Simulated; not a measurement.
Single-point calculation, with input and output: SnO

SnO (slab, 8 atoms in the cell), computed with DFT, revPBE, dispersion d3bj, plane waves, PAW, PAW set soft_1, no spin polarisation.

The structure derives from an entry of the Crystallography Open Database. Figures and captions count atoms from 1; the log counts them from 0 in places.

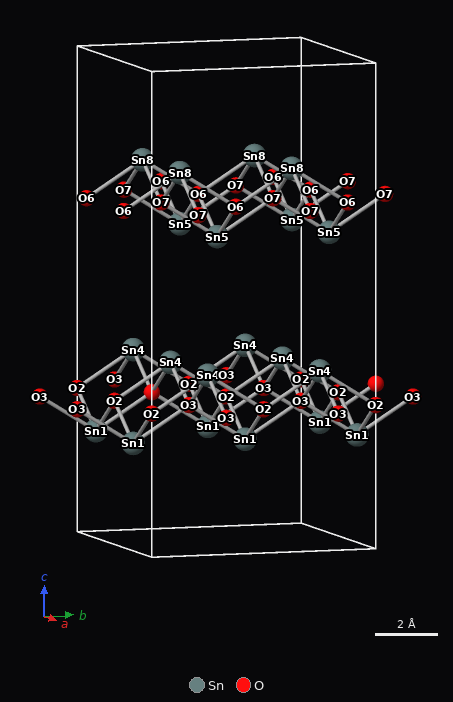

**Figure 1.** The structure as given in the input (ball-and-stick view of the 2 × 2 repeat of the cell, with the vacuum cut short, seen slightly off an axis; bonded neighbours outside the cell are drawn too; atoms are numbered from 1 in the order of the input). An atom can appear more than once, as a periodic image.

## Input file
```yaml
crystal:
  lattice:
    - [3.820171348, 0.0, 0.0]
    - [0.0, 3.820171348, 0.0]
    - [0.0, 0.0, 22.2260704682]
  atoms:
    - { symbol: Sn, position: [0.5, 0.0, 0.2024649389] }
    - { symbol: O, position: [0.0, 0.0, 0.2556240261] }
    - { symbol: O, position: [0.5, 0.5, 0.2556240261] }
    - { symbol: Sn, position: [0.0, 0.5, 0.3087831132] }
    - { symbol: Sn, position: [0.125, 0.875, 0.4932511687] }
    - { symbol: O, position: [-0.375, 0.875, 0.5464102559] }
    - { symbol: O, position: [0.125, 1.375, 0.5464102559] }
    - { symbol: Sn, position: [-0.375, 1.375, 0.599569343] }
kpoints:
  mp_grid: { grid: [10, 10, 1] }
hamiltonian:
  xc: revpbe
  pseudopotentials: { kind: paw, paw: { folder: soft_1 } }
  dispersion: d3bj
scf:
  occupations: { method: gaussian, width: 0.05 }
  lower_state_search: light
output:
  forces: true
  eigenvalues: true
efield:
  axis: 3
  dipole_correction: true
  ramp_width: 0.04
```

Launched with:
```bash
dft run input.yaml --threads 1 --pin off --max-ram 3072MiB --backend cpu --events-out ev --progress --plain --runs-dir out
```

## What the program printed
```
Engine: dft, aarch64-unknown-linux-gnu
Pseudopotentials: kind: paw
Pseudopotential: Sn, paw, valence charge 14, recommended cutoff 420 eV (normal), [file]
Pseudopotential: O, paw, valence charge 6, recommended cutoff 420 eV (normal), [file]
Functional definition: revPBE
  parameter kappa = 1.245
  parameter beta = 0.06672455060314922
  exchange = pbe_x(kappa = kappa, mu = beta*pi^2/3)
  correlation = pbe_c(beta = beta)
Crystal: 8 atoms, lattice volume = 324.361 Å³
Basis set: ecut = 420 eV, 6355 PW (Γ), exchange–correlation on 54×54×300 points (8 copies of the dense FFT grid, shifted against one another)
Bands: 48, of which v1, the nominal top of the filled ones, is band 40 counted from 1 (39 counted from 0)
Symmetry: 1 space group operations
k-points: 52 of 100 (time reversal used)
Non-local potential: Sn, projectors of the file, l = 0: 2, l = 1: 2, l = 2: 2, l = 3: 1
Non-local potential: O, projectors of the file, l = 0: 2, l = 1: 2, l = 2: 1
PAW form: soft (Blöchl's): semilocal exchange-correlation on the pseudo side does not see the compensation charge
PAW frozen core: Sn, regenerated for the run's functional, and the local potential with it (the file was generated under x = pbe(κ = 0.804, μ = 0.2195149727645171), c = pbe(β = 0.06672455060314922))
PAW frozen core: O, regenerated for the run's functional, and the local potential with it (the file was generated under x = pbe(κ = 0.804, μ = 0.2195149727645171), c = pbe(β = 0.06672455060314922))
PAW one-centre angular grid: Sn, 590 points (default); XC on 64 Gauss nodes
PAW one-centre angular grid: O, 110 points (default); XC on 64 Gauss nodes
Initial density: superposition of atomic densities (neutral atoms: chi_scale 0, normalization atom)
Initial wavefunctions: pseudopotential atomic-orbital guess
Functional: x = revpbe(κ = 1.245, μ = 0.2195149727645171), c = pbe(β = 0.06672455060314922)
SCF iter   1: F=—  HF=-26406.927616 eV  |F-HF|=—  |Δ(HF+E_count)|=         —  Δρ=9.27e-2  dr2=3.31e1  ethr=3.10e-3  p=-0.000 e·Å  D=-1.95e-7 V/Å  ΔV_dip=0.00 eV  dr2_dipole=2.34e-9  V_vac-E_F(+/−)=5.71/5.71 eV  ⟨swp⟩=7.0  Hψ=9618  notcnv=0
efield: sawtooth ramp at fractional position 0.8810 (placed from the atoms, in the widest stretch of the axis that holds none; the zero of the levels goes with the place), width 0.0400; the density the first Hamiltonian is built on has a dipole p = -0.000 e·Å; the dipole correction subtracts the counter field D = -1.95e-7 V/Å, which shifts the + side's vacuum level by +0.00 eV against the − side's; the planar-averaged density in the ramp window peaks in size at 1.7e-6 e/Å³
preconditioner: auto → Resta (q_TF=auto, 2.161 Å⁻¹)  ε∞=2.0  [insulator: Δε(μ)=3.183 eV  Ē_g=18.243 eV  σ=0.050 eV  W_gap=1.00  n_scr=50 (ndim 8)  ℏωp=18.4 eV  f_vac=0.456  D(μ)=0.00/eV (n_scr^D=0)  ε∞_Penn≈2.0  vacuum switching on, ρ_ref=2.4e-2 e/Å³]
SCF iter   2: F=—  HF=-26400.752527 eV  |F-HF|=—  |Δ(HF+E_count)|=    6.18e0  Δρ=6.41e-2  dr2=9.80e0  ethr=3.10e-3  p=0.000 e·Å  D=1.70e-5 V/Å  ΔV_dip=-0.00 eV  dr2_dipole=6.63e-9  V_vac-E_F(+/−)=3.04/3.04 eV  ⟨swp⟩=4.5  Hψ=5985  notcnv=0  defer=178
SCF iter   3: F=—  HF=-26398.935297 eV  |F-HF|=—  |Δ(HF+E_count)|=    1.82e0  Δρ=1.46e-2  dr2=6.24e-1  ethr=3.10e-3  p=-0.000 e·Å  D=-4.92e-6 V/Å  ΔV_dip=0.00 eV  dr2_dipole=1.40e-9  V_vac-E_F(+/−)=4.11/4.11 eV  ⟨swp⟩=3.1  Hψ=4409  notcnv=0  defer=189
SCF iter   4: F=—  HF=-26398.924610 eV  |F-HF|=—  |Δ(HF+E_count)|=   1.07e-2  Δρ=5.42e-3  dr2=1.70e-1  ethr=7.80e-4  p=0.000 e·Å  D=5.71e-5 V/Å  ΔV_dip=-0.00 eV  dr2_dipole=6.70e-8  V_vac-E_F(+/−)=3.45/3.45 eV  ⟨swp⟩=3.2  Hψ=3998  notcnv=0  defer=178
SCF iter   5: F=—  HF=-26398.895994 eV  |F-HF|=—  |Δ(HF+E_count)|=   2.86e-2  Δρ=1.86e-3  dr2=1.86e-2  ethr=2.13e-4  p=-0.000 e·Å  D=-2.17e-5 V/Å  ΔV_dip=0.00 eV  dr2_dipole=1.38e-8  V_vac-E_F(+/−)=3.76/3.76 eV  ⟨swp⟩=2.8  Hψ=3284  notcnv=0  defer=178
SCF iter   6: F=—  HF=-26398.893272 eV  |F-HF|=—  |Δ(HF+E_count)|=   2.72e-3  Δρ=4.01e-4  dr2=2.26e-3  ethr=2.33e-5  p=0.000 e·Å  D=3.19e-5 V/Å  ΔV_dip=-0.00 eV  dr2_dipole=2.86e-8  V_vac-E_F(+/−)=3.74/3.74 eV  ⟨swp⟩=2.4  Hψ=3418  notcnv=0  defer=178
SCF iter   7: F=—  HF=-26398.893397 eV  |F-HF|=—  |Δ(HF+E_count)|=   1.26e-4  Δρ=3.78e-4  dr2=7.37e-4  ethr=2.83e-6  p=-0.000 e·Å  D=-1.53e-5 V/Å  ΔV_dip=0.00 eV  dr2_dipole=6.85e-9  V_vac-E_F(+/−)=3.81/3.81 eV  ⟨swp⟩=2.8  Hψ=4601  notcnv=0  defer=178
SCF iter   8: F=—  HF=-26398.893257 eV  |F-HF|=—  |Δ(HF+E_count)|=   1.40e-4  Δρ=7.27e-5  dr2=2.39e-5  ethr=9.21e-7  p=0.000 e·Å  D=2.76e-5 V/Å  ΔV_dip=-0.00 eV  dr2_dipole=2.32e-8  V_vac-E_F(+/−)=3.79/3.79 eV  ⟨swp⟩=2.0  Hψ=3129  notcnv=0  defer=178
SCF iter   9: F=—  HF=-26398.893035 eV  |F-HF|=—  |Δ(HF+E_count)|=   2.22e-4  Δρ=4.22e-5  dr2=7.13e-6  ethr=2.99e-8  p=-0.000 e·Å  D=-3.73e-5 V/Å  ΔV_dip=0.00 eV  dr2_dipole=4.38e-8  V_vac-E_F(+/−)=3.79/3.79 eV  ⟨swp⟩=2.4  Hψ=4023  notcnv=0  defer=178
SCF iter  10: F=—  HF=-26398.893034 eV  |F-HF|=—  |Δ(HF+E_count)|=   1.11e-6  Δρ=9.84e-6  dr2=3.32e-7  ethr=8.91e-9  p=0.000 e·Å  D=7.09e-6 V/Å  ΔV_dip=-0.00 eV  dr2_dipole=1.50e-9  V_vac-E_F(+/−)=3.79/3.79 eV  ⟨swp⟩=2.0  Hψ=3101  notcnv=0  defer=178
SCF iter  11: F=-26398.893034 eV  HF=-26398.893034 eV  |F-HF|=5.23e-9  |Δ(HF+E_count)|=   2.76e-8  Δρ=2.24e-6  dr2=9.71e-9  ethr=1.25e-10  p=0.000 e·Å  D=1.08e-6 V/Å  ΔV_dip=-0.00 eV  dr2_dipole=4.93e-11  V_vac-E_F(+/−)=3.79/3.79 eV  ⟨swp⟩=16.0  Hψ=13723  notcnv=0
SCF 1 converged in 11 iterations: F = -26398.893034 eV  dr2 = 9.71e-9
  greatest PAW one-centre occupation: 0.993 electrons in one spin orbital (limit 2), on the Sn atom at site 4 (counted from 0), in its partial waves of l = 2
```

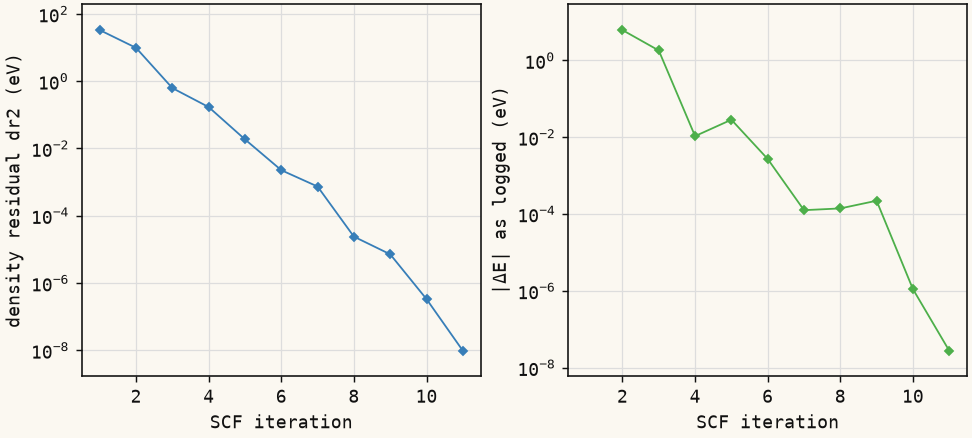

**Figure 2.** Convergence of the self-consistent field: density residual dr2 and size of the energy change against the SCF iteration. The residual falls at every step.

```
SCF converged after 11 iterations
Free energy (F): -26398.893034 eV
Harris-Foulkes:  -26398.893034 eV  (|F-HF|=5.23e-9)
Internal energy: -26398.893034 eV  (E = F + TS)
E sigma→0 (E₀):  -26398.893034 eV
Fermi energy:    2.377584 eV
Dipole field:    D = -0.000006 V/Å  (p = -0.000011 e·Å, saw-weighted, corrected)
Work function:   Φ+ = 3.7934 eV   Φ− = 3.7932 eV
Levels:          The Fermi level and band energies are counted from a zero that moves with the ramp; work functions are not
--- Per-component energies (eV) ---
  E_band       = -984.183606
  E_kinetic    = 1342.370068
  E_local      = -40961.182926  (includes V_loc(G=0)·N_el)
  E_nonlocal   = 785.379605
  E_hartree    = 19996.418404
  E_xc         = -790.004729
  E_vxc        = -683.398856  (∫ρ·V_xc dr)
  E_paw        = -18154.581045  (= ΣΔE_a)
  E_vpaw       = -1460.193880  (= ΣTr[D̂ρ^β])
  E_aug_tail   = 0.004180  (compensation charges beyond the density's cutoff)
  E_efield     = 0.000000  (sawtooth field / dipole correction)
  E_vefield    = 0.000000  (∫n·V_field dr)
  E_ewald      = 11385.124529
  E_disp       = -2.435316  (pairwise vdW)
  E_core_change = 0.014197  (= ΣΔE_core)
  E_smearing   = -0.000000  (= −TS)
  E_closure    = 0.000000  (closes the sum)
  Σ components = -26398.893034   (vs F -26398.893034, Δ=0.00e0)
--- Forces (eV/Å), atoms counted from 1 ---
  atom   1  Sn    -0.00255734    -0.00385057    -0.14457484
  atom   2  O      0.00503076    -0.01966360     0.00886138
  atom   3  O     -0.01487143     0.00751317     0.00971964
  atom   4  Sn    -0.01348988    -0.02472829     0.20794479
  atom   5  Sn     0.01348947     0.02472812    -0.20797992
  atom   6  O      0.01487141    -0.00751351    -0.00970688
  atom   7  O     -0.00503040     0.01966459    -0.00884795
  atom   8  Sn     0.00255744     0.00385048     0.14458164
  max |Σ_I F_I| component: 2.13e-6 eV/Å
--- Band table (eV; the first three rows and the last of 52) ---
  k-point 0: bands = ["-19.7575", "-19.7575", "-19.3956", "-19.3956", "-19.3506", "-19.3503", "-19.3502", "-19.3496", "-19.3449", "-19.3449", "-19.3130", "-19.3130", "-19.3047", "-19.3034", "-19.2767", "-19.2755", "-19.2697", "-19.2694", "-19.2693", "-19.2688", "-17.8396", "-17.8389", "-15.3641", "-15.3640", "-6.0614", "-5.9589", "-3.7732", "-3.7730", "-3.7711", "-3.7711", "-3.0337", "-2.6543", "-1.2029", "-1.2029", "-0.7932", "-0.7929", "-0.7922", "-0.7921", "0.5222", "1.1203", "3.7783", "4.1173", "4.1322", "5.0953", "5.8752", "6.3933", "6.4333", "6.4404"]
  k-point 1: bands = ["-19.7528", "-19.7527", "-19.3936", "-19.3936", "-19.3523", "-19.3519", "-19.3500", "-19.3495", "-19.3470", "-19.3469", "-19.3123", "-19.3118", "-19.3112", "-19.3111", "-19.3014", "-19.3003", "-19.2700", "-19.2697", "-19.2629", "-19.2620", "-17.7583", "-17.7577", "-15.4102", "-15.4102", "-6.0340", "-5.9380", "-3.7748", "-3.7709", "-3.7107", "-3.7089", "-3.1235", "-2.8159", "-1.3361", "-1.3239", "-0.8807", "-0.8799", "-0.8108", "-0.7278", "0.5515", "1.1310", "4.0270", "4.3244", "4.3342", "5.2822", "5.9444", "6.0014", "6.2220", "6.5201"]
  k-point 2: bands = ["-19.7393", "-19.7392", "-19.4187", "-19.4187", "-19.3565", "-19.3563", "-19.3541", "-19.3538", "-19.3522", "-19.3521", "-19.3487", "-19.3486", "-19.3067", "-19.3065", "-19.2925", "-19.2914", "-19.2712", "-19.2709", "-19.2601", "-19.2592", "-17.5373", "-17.5366", "-15.5495", "-15.5494", "-5.9498", "-5.8706", "-3.7405", "-3.7217", "-3.5274", "-3.5258", "-3.4472", "-3.2826", "-1.5719", "-1.5437", "-1.1295", "-1.1288", "-0.8387", "-0.5982", "0.6119", "1.1278", "4.6140", "4.8015", "4.8369", "5.0697", "5.4442", "5.9930", "6.3569", "6.3719"]
  k-point 51: bands = ["-19.6892", "-19.6889", "-19.6884", "-19.6884", "-19.3652", "-19.3651", "-19.3649", "-19.3649", "-19.3257", "-19.3257", "-19.3254", "-19.3254", "-19.2630", "-19.2627", "-19.2622", "-19.2622", "-19.2491", "-19.2472", "-19.2465", "-19.2465", "-16.2163", "-16.2161", "-16.2154", "-16.2153", "-6.5687", "-6.5630", "-6.5629", "-6.5568", "-2.9813", "-2.9753", "-2.9750", "-2.9688", "-0.1503", "-0.1502", "-0.1489", "-0.1488", "-0.0223", "0.1868", "0.1869", "0.2982", "3.8406", "4.0040", "4.0064", "4.1503", "5.8629", "6.0344", "6.0356", "6.3230"]
```

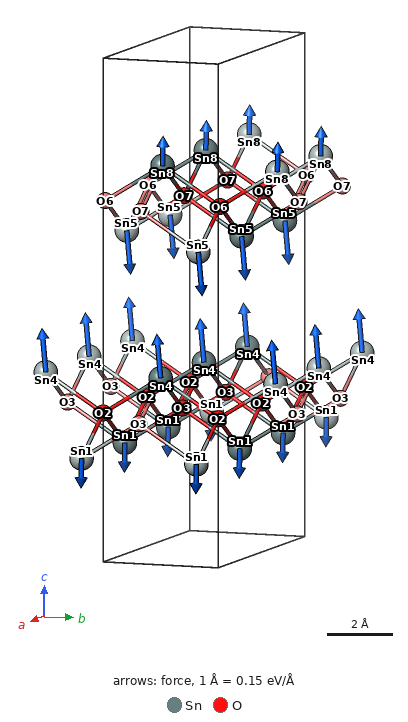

**Figure 3.** Forces on the atoms as blue arrows (ball-and-stick view of the 2 × 1 repeat of the cell, with the vacuum cut short, seen slightly off an axis; neighbours outside the cell are drawn fainter; atoms are numbered from 1 in the order of the input). The largest act on Sn4, Sn5 (0.21 eV/Å); Sn1, Sn8 (0.14 eV/Å). The geometry is not a stationary point of this energy.

## Summary

```tsv
quantity	value
outcome	converged
electrons treated	80
free energy	−26398.8930 eV
Fermi energy	2.378 eV
gap on the k-point mesh	2.45 eV
largest force (length of the vector)	0.210 eV/Å
hardware	1 thread of Arm Neoverse V2, 24 GiB of memory available, shared host
wall time	88 s
peak memory	0.77 GiB
```

## Notes

Settings chosen away from the usual ones: kpoints.mp_grid.grid set to [10, 10, 1] (from [7, 7, 1]); scf.lower_state_search set to light; hamiltonian.xc set to revpbe (from pbe); basis.ecutwfc removed.
